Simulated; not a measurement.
# Bands of Bi₂TeSe₂ along high-symmetry lines

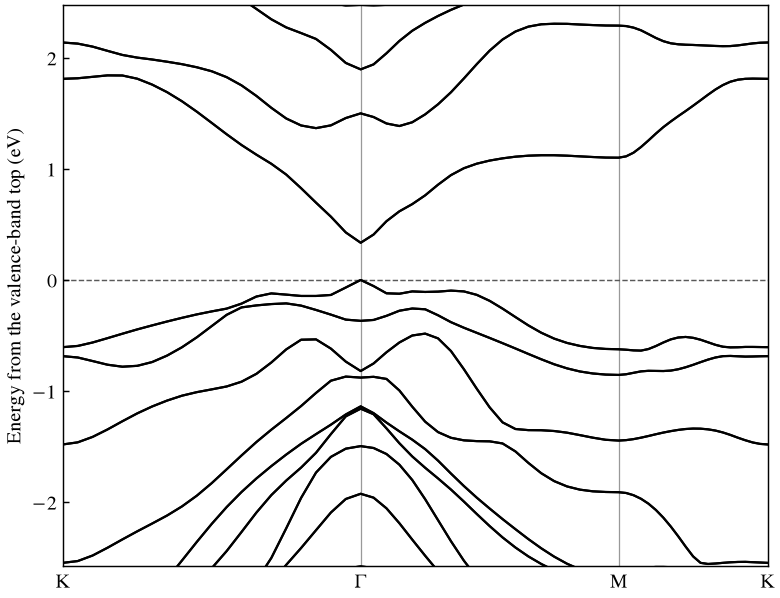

A single layer of Bi₂TeSe₂ with a hexagonal cell, 7.3 Å from its lowest to its highest nuclei, with a = 4.132 Å in the plane. The bands below were computed with PBEsol and spin–orbit coupling (a plane-wave cutoff of 420 eV and 6 × 6 × 1 k-points). Zero is the top of the valence band.

Both band edges lie at Γ on this path. The smallest gap on the path, 0.34 eV, is a vertical one to within 0.01 eV. Gaps from PBEsol tend to fall short of measured ones, often by a third or more.

| point | highest filled (eV) | lowest empty (eV) | difference (eV) |
| --- | --- | --- | --- |
| K | −0.60 | 1.81 | 2.42 |
| Γ | 0.00 | 0.34 | 0.34 |
| M | −0.62 | 1.10 | 1.73 |

Cost of the run (SCF and bands, PBEsol, spin-orbit, Bi2TeSe2, 5 atoms, k-mesh 6×6×1, cutoff 420 eV): 2.1 min of wall time on 4 threads of Intel Xeon Platinum 8259CL at 2.50GHz (Skylake/Cascade Lake), shared host.
